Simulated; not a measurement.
# Formation energy and levels of the vacancy V_Sr in SrAl2S4 (Cccm), part 2 of 2

Charge states of V_Sr in SrAl2S4 (Cccm), set against the band edges. Model: a cell of 56 host atoms with 1 Sr taken out.

Place-levels on PBEsol runs: charge-transition levels and formation energies with image-charge correction and potential alignment at the atomic sites.

So far: Set-up; The runs of each charge state.

## (3) Levels against the band edges, PBEsol

A charged cell interacts with its images and the background, and its potential has another zero than the host's. place-levels removes the first by a point-charge model, screened by the static dielectric constant since the ions have relaxed around the charge, and the second by comparing potentials at atoms far from the defect.

The host is a run of the defect-free crystal in the same cutoffs, grids and k-points, so that basis and sampling errors cancel in part in the differences. Its band edges come from a run of the primitive cell that searches the zone for them. The host is run in a cell of 28 atoms on a matching mesh. Chemical potentials are energies per atom of Sr (fcc), run with the same functional and cutoff.

Input file levels.point.yaml:

```yaml
host:
  run: host.point.run
  levels_from: { run: edges.point.run }
states: [qm2.point.run, qm1_M1.point.run, q0.point.run, q0_M2.point.run, qp1_M1.point.run, qp1_M3.point.run]
geometry_from:
  qm2.point.run: qm2.relax.run
  qm1_M1.point.run: qm1_M1.relax.run
  q0.point.run: q0.relax.run
  q0_M2.point.run: q0_M2.relax.run
  qp1_M1.point.run: qp1_M1.relax.run
  qp1_M3.point.run: qp1_M3.relax.run
  host.point.run: host.relax.run
chemical_potentials:
  Sr:
    energy: -3492.215259
    dataset: "<sha256 of the dataset>"
epsilon: [5.15, 4.65, 4.64]
static_epsilon: [9.32, 8.46, 7.92]
vertical:
  - { from: qm2.point.run, to: qm2.point_neutral.run }
  - { from: qm1_M1.point.run, to: qm1_M1.point_neutral.run }
  - { from: qp1_M1.point.run, to: qp1_M1.point_neutral.run }
  - { from: qp1_M3.point.run, to: qp1_M3.point_neutral.run }
```

Command:

```bash
$ dft place-levels levels.point.yaml -- --threads 4 --pin off --max-ram 7536MiB
```

Numbers of over 12 decimals in the logs are rounded to 6 here.

The program printed:

```text
[... repeated set-up lines and file paths are left out, and long positions are rounded to six places ...]
(+1/0) 0.001 eV beneath the valence edge (-0.165 eV without the band-filling correction), in the valence band
(0/-1) 0.202 eV above the valence edge, 3.598 eV under the conduction edge
(-1/-2) 0.624 eV above the valence edge, 3.176 eV under the conduction edge
formation energy of charge +1: +8.074 eV with the Fermi level at the valence edge
formation energy of charge 0: +8.072 eV with the Fermi level at the valence edge
formation energy of charge -1: +8.274 eV with the Fermi level at the valence edge
formation energy of charge -2: +8.898 eV with the Fermi level at the valence edge
vertical -2 to 0: no energy, since no alignment is typed
  the change from vertical[0].from (qm2.point.run) to vertical[0].to (qm2.point_neutral.run): by its potential at epsilon [5.15, 4.65, 4.64] it stands at 0.882 0.383 0.136, with an rms radius of about 4.8 Å (2.7 2.7 2.8 Å across the planes of the cell's [...]
vertical -1 to 0: no energy, since no alignment is typed
  the change from vertical[1].from (qm1_M1.point.run) to vertical[1].to (qm1_M1.point_neutral.run): by its potential at epsilon [5.15, 4.65, 4.64] it stands at 0.882 0.385 0.143, with an rms radius of about 5.1 Å (3.0 2.9 3.0 Å across the planes of the cell's [...]
vertical +1 to 0: no energy, since no alignment is typed
  the change from vertical[2].from (qp1_M1.point.run) to vertical[2].to (qp1_M1.point_neutral.run): by its potential at epsilon [5.15, 4.65, 4.64] it stands at 0.867 0.374 0.137, with an rms radius of about 5.4 Å (3.1 3.1 3.1 Å across the planes of the cell's [...]
vertical +1 to 0: no energy, since no alignment is typed
  the change from vertical[3].from (qp1_M3.point.run) to vertical[3].to (qp1_M3.point_neutral.run): by its potential at epsilon [5.15, 4.65, 4.64] it stands at 0.877 0.378 0.110, with an rms radius of about 4.6 Å (2.7 2.7 2.7 Å across the planes of the cell's [...]
  edges by pbesol of host.levels_from (edges.point.run), its mesh sampled to repeats of 31.24 Å (the valence edge +0.086 eV and the conduction edge -0.172 eV from those of the host's own run), gap 3.800 eV; the host is sampled to repeats of 23.87 Å
  the defect's cells are sampled to repeats of 23.87 Å, like sampling
  charge +1: -61233.7615 eV with its correction of -0.308 eV, at epsilon [9.32, 8.46, 7.92], aligned at sites: -0.5313 eV, mean over 17 atomic sites at or beyond 5.92 Å from the host's site at [0.8751, 0.3750, 0.1250] by the defect at [0.8750, 0.3750, [...]
  states[4] (qp1_M1.point.run): levels filled in part (TS 0.011 eV): its energy is of no whole electron's
  charge 0: +0.000 eV for its dipole among its images, +0.000 omitted
  states[2] (q0.point.run): levels filled in part (TS 0.007 eV): its energy is of no whole electron's
  charge -1: -61224.8402 eV with its correction of +0.599 eV, at epsilon [9.32, 8.46, 7.92], aligned at sites: -0.3762 eV, mean over 17 atomic sites at or beyond 5.92 Å from the host's site at [0.8751, 0.3750, 0.1250] by the defect at [0.8750, 0.3750, [...]
  states[1] (qm1_M1.point.run): levels filled in part (TS 0.002 eV): its energy is of no whole electron's
  charge -2: -61219.7744 eV with its correction of +1.522 eV, at epsilon [9.32, 8.46, 7.92], aligned at sites: -0.3148 eV, mean over 17 atomic sites at or beyond 5.92 Å from the host's site at [0.8751, 0.3750, 0.1250] by the defect at [0.8750, 0.3750, [...]
  charge +1: states[5] (qp1_M3.point.run) stands 0.038 eV higher, with a moment of 3.00 μB against 1.00
  states[5] (qp1_M3.point.run): levels filled in part (TS 0.003 eV): its energy is of no whole electron's
  charge 0: states[3] (q0_M2.point.run) stands 0.016 eV higher, with a moment of 2.00 μB against 0.00
  states[3] (q0_M2.point.run): levels filled in part (TS 0.009 eV): its energy is of no whole electron's
  of states[4] (qp1_M1.point.run): it parts from the run at its places by a charge that spreads by about 3.1 Å along one vector (1.6 Å or more is wide), by its potential at epsilon [5.15, 4.65, 4.64], taken for that of held ions (one typed too small widens [...]
  of states[2] (q0.point.run): its displacements don't fall off away from the defect: farther atoms stand 0.015 Å off the host's places. [...]
  of states[1] (qm1_M1.point.run): how wide its charge is, is not read beside other atoms or cores, and a band state would take no correction. [...]
  of states[0] (qm2.point.run): it parts from the run at its places by a charge that spreads by about 2.8 Å along one vector (1.6 Å or more is wide), by its potential at epsilon [5.15, 4.65, 4.64], taken for that of held ions (one typed too small widens it), [...]
  of states[5] (qp1_M3.point.run): it parts from the run at its places by a charge that spreads by about 2.7 Å along one vector (1.6 Å or more is wide), by its potential at epsilon [5.15, 4.65, 4.64], taken for that of held ions (one typed too small widens [...]
  of states[3] (q0_M2.point.run): its displacements don't fall off away from the defect: farther atoms stand 0.011 Å off the host's places. [...]
  of vertical[0].from (qm2.point.run): its displacements don't fall off away from the defect: farther atoms stand 0.02 Å off the host's places. [...]
  vertical[0].to (qm2.point_neutral.run): levels filled in part (TS 0.007 eV): its energy is of no whole electron's
  of vertical[0].to (qm2.point_neutral.run): its displacements don't fall off away from the defect: farther atoms stand 0.02 Å off the host's places. [...]
  vertical[1].from (qm1_M1.point.run): levels filled in part (TS 0.002 eV): its energy is of no whole electron's
  of vertical[1].from (qm1_M1.point.run): its moments are held at its close (magnetization.spin_locking), by a field of 0.002 eV a Bohr magneton, and its energy and levels are of the state that this holds: a run that lets them go can end lower; [...]
  vertical[1].to (qm1_M1.point_neutral.run): levels filled in part (TS 0.006 eV): its energy is of no whole electron's
  vertical[2].from (qp1_M1.point.run): levels filled in part (TS 0.011 eV): its energy is of no whole electron's
  of vertical[2].from (qp1_M1.point.run): its displacements don't fall off away from the defect: farther atoms stand 0.017 Å off the host's places. [...]
  vertical[2].to (qp1_M1.point_neutral.run): levels filled in part (TS 0.007 eV): its energy is of no whole electron's
  of vertical[2].to (qp1_M1.point_neutral.run): its displacements don't fall off away from the defect: farther atoms stand 0.017 Å off the host's places. [...]
  vertical[3].from (qp1_M3.point.run): levels filled in part (TS 0.003 eV): its energy is of no whole electron's
  of vertical[3].from (qp1_M3.point.run): its moments are held at its close (magnetization.spin_locking), by a field of 0.019 eV a Bohr magneton, and its energy and levels are of the state that this holds: a run that lets them go can end lower; [...]
  vertical[3].to (qp1_M3.point_neutral.run): levels filled in part (TS 0.007 eV): its energy is of no whole electron's
```

Elapsed: 0.69 s, on 4 threads of Arm Neoverse V1, shared host.

Under PBEsol the gap is 3.80 eV, (+1/0) 0.00 (with band filling), (0/−1) 0.20, (−1/−2) 0.62 eV.

Levels between the charges placed, in eV above the valence top:

```
        gap (eV)  (+1/0)  (0/−1)  (−1/−2)
PBEsol      3.80    0.00    0.20     0.62
```

Corrections by state:

```
charge  moment (μB)  image terms and alignment (eV)  band filling (eV)                               ε used  over the lowest of its charge, as the program ranks them, band filling apart (eV)
    +1          1.0                          -0.308             -0.164  principal values (7.92, 8.46, 9.32)                                                                              0.000
     0          0.0                           0.000                  -                                    -                                                                              0.000
    −1          1.0                           0.599                  -  principal values (7.92, 8.46, 9.32)                                                                              0.000
    −2          0.0                           1.522                  -  principal values (7.92, 8.46, 9.32)                                                                              0.000
    +1          3.0                          -0.295                  -  principal values (7.92, 8.46, 9.32)                                                                              0.038
     0          2.0                           0.000                  -                                    -                                                                              0.016
```

The charged structures listed were also run neutral, and place-levels reads from each pair, by the potential or the spins, how wide the charge is by which they differ; that can be the carrier of either run.

```
charge  rms radius (Å)  spread where it is widest against the cell (Å)  wide from (Å)  reading
    +1             5.4                                            3.13           1.60     wide
    −1             5.1                                            2.96           1.60     wide
    −2             4.8                                            2.75           1.60     wide
```

The neutral runs of these pairs need not share the spin of the lowest neutral state, and very wide values only mean spread over the cell.

From the program's caveats on the states, each cut to its opening words:

- charge +1 (1 μB): it parts from the run at its places by a charge that spreads by about 3.1 Å along one vector (1.6 Å or more is wide), by its potential at epsilon [5.15, 4.65, [...]
- charge +1 (1 μB): a band-filling correction moves a carrier to the host's band edge, which changes its energy by -0.164 eV
- charge +1 (1 μB): its alignment with the host at atomic sites is doubtful: the mean over the far sites moves by +0.0680 eV from their farther parts to their nearer, more than [...]
- charge +1 (1 μB): its displacements don't fall off away from the defect: farther atoms stand 0.017 Å off the host's places
- charge +1 (1 μB): its moments are held at its close (magnetization.spin_locking), by a field of 0.011 eV a Bohr magneton, and its energy and levels are of the state that this [...]
- charge 0: its displacements don't fall off away from the defect: farther atoms stand 0.015 Å off the host's places
- charge −1 (1 μB): how wide its charge is, is not read beside other atoms or cores, and a band state would take no correction
- charge −1 (1 μB): its moments are held at its close (magnetization.spin_locking), by a field of 0.002 eV a Bohr magneton, and its energy and levels are of the state that this [...]
- charge −2: it parts from the run at its places by a charge that spreads by about 2.8 Å along one vector (1.6 Å or more is wide), by its potential at epsilon [5.15, 4.65, [...]
- charge −2: its displacements don't fall off away from the defect: farther atoms stand 0.02 Å off the host's places
- charge +1 (3 μB): it parts from the run at its places by a charge that spreads by about 2.7 Å along one vector (1.6 Å or more is wide), by its potential at epsilon [5.15, 4.65, [...]
- charge +1 (3 μB): its alignment with the host at atomic sites is doubtful: the mean over the far sites moves by +0.0780 eV from their farther parts to their nearer, more than [...]
- charge +1 (3 μB): the host's ions (past the first shell or, of a walk that freed a part, those that it held) aren't shown at rest: they stand up to 0.125 Å off their sites, 2.20 [...]
- charge +1 (3 μB): its moments are held at its close (magnetization.spin_locking), by a field of 0.019 eV a Bohr magneton, and its energy and levels are of the state that this [...]

Chemical potentials of the elements' reference phases, run alike. Formation energies (elemental references), with the Fermi level at the valence top and at the conduction bottom (gap 3.80 eV):

```
charge  at valence top (eV)  at conduction bottom (eV)  correction included (eV)
    +1                 8.07                      11.87                     -0.47
     0                 8.07                       8.07                      0.00
    −1                 8.27                       4.47                      0.60
    −2                 8.90                       1.30                      1.52
```

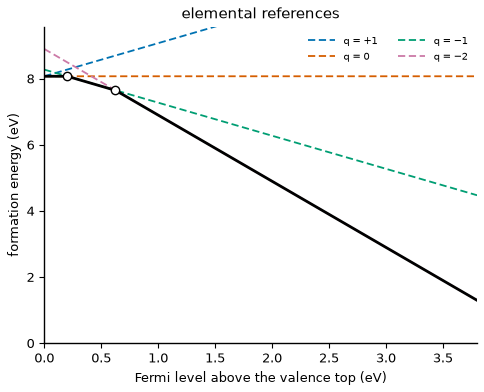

Formation energy against Fermi level; the thick line follows the lowest charge state and circles mark the transition levels.

The charge transition levels (eV, zero at the valence-band top of the host):

```
      conduction bottom  valence top
V_Sr               3.80         0.00
```

```
        level  energy (eV)
V_Sr   (+1/0)         0.00
V_Sr   (0/−1)         0.20
V_Sr  (−1/−2)         0.62
```

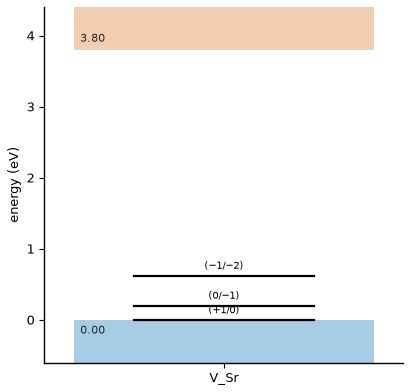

Charge transition levels. Shaded: valence and conduction bands.

## (4) Effect of the sampling

The relaxations' own energies give the levels at their sampling, for comparison.

Input file levels.relax_mesh.yaml:

```yaml
host:
  run: host.relax.run
  levels_from: { run: edges.relax.run }
states: [qm2.relax.run, qm1_M1.relax.run, q0.relax.run, q0_M2.relax.run, qp1_M1.relax.run, qp1_M3.relax.run]
chemical_potentials:
  Sr:
    energy: -3492.215259
    dataset: "<sha256 of the dataset>"
```

Command:

```bash
$ dft place-levels levels.relax_mesh.yaml -- --threads 4 --pin off --max-ram 7536MiB
```

The program printed:

```text
[...]
(0/-1) 0.250 eV above the valence edge, 3.551 eV under the conduction edge
(-1/-2) 0.644 eV above the valence edge, 3.156 eV under the conduction edge
formation energy of charge +1: +8.013 eV with the Fermi level at the valence edge
formation energy of charge 0: +8.006 eV with the Fermi level at the valence edge
formation energy of charge -1: +8.256 eV with the Fermi level at the valence edge
formation energy of charge -2: +8.900 eV with the Fermi level at the valence edge
  edges by pbesol of host.levels_from (edges.relax.run), its mesh sampled to repeats of 31.24 Å (the valence edge +0.116 eV and the conduction edge -0.173 eV from those of the host's own run), gap 3.800 eV; the host is sampled to repeats of 11.94 Å
[... the lines on each state left out ...]
```

The job ended after 0.22 s (4 threads).

Levels between neighbouring charges, in eV above the valence top:

```
                        gap (eV)  (+1/0)  (0/−1)  (−1/−2)
one point at (¼, ¼, ¼)      3.80   -0.01    0.25     0.64
  a 2×2×2 shifted mesh      3.80    0.00    0.20     0.62
```

Going from one point at (¼, ¼, ¼) to a 2×2×2 shifted mesh moves the levels that carry no band-filling term by up to 0.05 eV and formation energies against the elements by up to 0.07 eV; band-filling terms, which differ between samplings, are in these energies.

## (5) place-levels, LDA

LDA on the same structure is run to see how far the result rests on the functional, though not on the errors that semilocal functionals share; the sampling changes too, to one point at (¼, ¼, ¼), so differences hold both changes.

Input file qm2.lda/input.yaml:

```yaml
crystal:
  checkpoint: "../qm2.relax.run"
  host: checkpoint
total_charge: -2
basis:
  ecutwfc: 420
  xc_grid: 2
hamiltonian:
  xc: lda
kpoints:
  mp_grid: { grid: [1, 1, 1], shift: [0.25, 0.25, 0.25] }
scf:
  occupations: { method: fermi_dirac, width: 0.01 }
  max_iter: 100
output:
  forces: true
  eigenvalues: true
  charged_corrections:
    epsilon: [5.15, 4.65, 4.64]
    static_epsilon: [9.32, 8.46, 7.92]
    defect_position: [0.875, 0.375, 0.125]
  eigenstates: { localisation: true }
  populations: true
  band_densities: [{ bands: [v1, v1] }, { bands: [c1, c1] }]
  write_density: true
  write_potential: true
  volumetric_format: npy
  elf: true
checkpoint:
  write: "../qm2.lda.run"
  compress: false
  write_wavefunctions: false
  write_every: 100000
```

Run time: 23 s. Hardware: 4 threads; peak memory 1.7 GiB.

Input file levels.lda.yaml:

```yaml
host:
  run: host.lda.run
  levels_from: { run: edges.lda.run }
states: [qm2.lda.run, qm1_M1.lda.run, q0.lda.run, q0_M2.lda.run, qp1_M1.lda.run, qp1_M3.lda.run]
geometry_from:
  qm2.lda.run: qm2.relax.run
  qm1_M1.lda.run: qm1_M1.relax.run
  q0.lda.run: q0.relax.run
  q0_M2.lda.run: q0_M2.relax.run
  qp1_M1.lda.run: qp1_M1.relax.run
  qp1_M3.lda.run: qp1_M3.relax.run
  host.lda.run: host.relax.run
chemical_potentials:
  Sr:
    energy: -3444.31891
    dataset: "<sha256 of the dataset>"
```

Command:

```bash
$ dft place-levels levels.lda.yaml -- --threads 4 --pin off --max-ram 7536MiB
```

The program printed:

```text
[...]
(0/-1) 0.236 eV above the valence edge, 3.436 eV under the conduction edge
(-1/-2) 0.638 eV above the valence edge, 3.034 eV under the conduction edge
formation energy of charge +1: +8.261 eV with the Fermi level at the valence edge
formation energy of charge 0: +8.258 eV with the Fermi level at the valence edge
formation energy of charge -1: +8.494 eV with the Fermi level at the valence edge
formation energy of charge -2: +9.132 eV with the Fermi level at the valence edge
  edges by lda of host.levels_from (edges.lda.run), its mesh sampled to repeats of 31.24 Å (the valence edge +0.118 eV and the conduction edge -0.170 eV from those of the host's own run), gap 3.672 eV; the host is sampled to repeats of 11.94 Å
[... the lines on each state left out ...]
```

Wall time 0.35 s (4 threads).

Under LDA the gap is 3.67 eV, (+1/0) 0.00 (with band filling), (0/−1) 0.24, (−1/−2) 0.64 eV.

## (6) The ladder

Levels between neighbouring charges, in eV above each run's own valence top:

```
                                     gap (eV)  (+1/0)  (0/−1)  (−1/−2)  CPU time a state at this stage (restarts are quicker than cold starts)
         PBEsol, 2×2×2 shifted mesh      3.80    0.00    0.20     0.62                                                                  11 min
LDA on PBEsol structures, (¼, ¼, ¼)      3.67    0.00    0.24     0.64                                                                 3.4 min
```

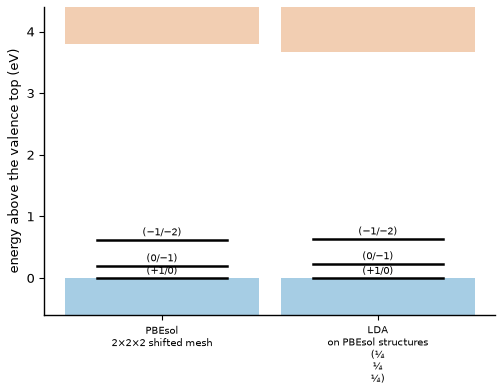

Levels between stable charges at each rung, each against its own band edges (shaded).

## (7) Outcome

* gap of the host: 3.80 eV (PBEsol)
* level (plus 1/0): 0.00 eV below the valence top (-0.16 eV above the valence top without the band-filling term)
* level (0/minus 1): 0.20 eV above the valence top
* level (minus 1/minus 2): 0.62 eV above the valence top
* lowest of the charges placed, just above the valence top (0.02 eV): 0
* lowest of the charges placed, just below the conduction bottom (0.02 eV): −2
* lowest formation energy at mid-gap of the charges run, elemental references: 5.10 eV

Of the charges placed (−2, −1, 0 and +1), the lowest changes at 0.20 eV (0/−1) and 0.62 eV (−1/−2) above the valence top, in a gap of 3.80 eV. (0/−1) and (−1/−2) lie nearer to a band edge than the share of the finite-size correction in them (0.60 and 0.92 eV), and that correction holds for a localised charge alone. Charges below −2 were not placed, so these runs say nothing of levels that involve them. States placed: +1 at 1 μB and 3 μB; 0 at 0 μB and 2 μB; −1 at 1 μB; −2 at 0 μB. Other spin states or structures, where not listed, weren't placed. The program finds carriers beyond a band edge of the host and adds a band-filling term at charge +1 (-0.16 eV); steps to such a charge show no bound level, and a defect level inside a band would be read the same way. Corrections reach 1.5 eV, so the cell is small for these charges and their levels are rough. Going from one point at (¼, ¼, ¼) to a 2×2×2 shifted mesh moves the levels that carry no band-filling term by up to 0.05 eV and formation energies against the elements by up to 0.07 eV; band-filling terms, which differ between samplings, are in these energies. The program doubts the alignment of potentials for at least one state, a sign that the cell is small. Limits: PBEsol makes the gap too small and tends to spread out bound carriers.

[Logs are printed without paths, hosts, clocks, repeated set-up lines and the standing remarks that a program may print on its own settings, such as how far it seeks lower states.]

[Hosts, paths, dates, database ids (printed as entryN), source tags and the programs' standing remarks are cut or masked in the printed files.]

[Where a table of states has a column of steps, it counts the stored structures, which are thinned; the runs took as many ionic steps or more.]

[A defect's name tells the site on which it was built; relaxed atoms can leave that site.]

[For some hosts the program warned that the k-mesh of the response run may be too coarse for force constants and the static dielectric constant; such warnings are not shown here.]
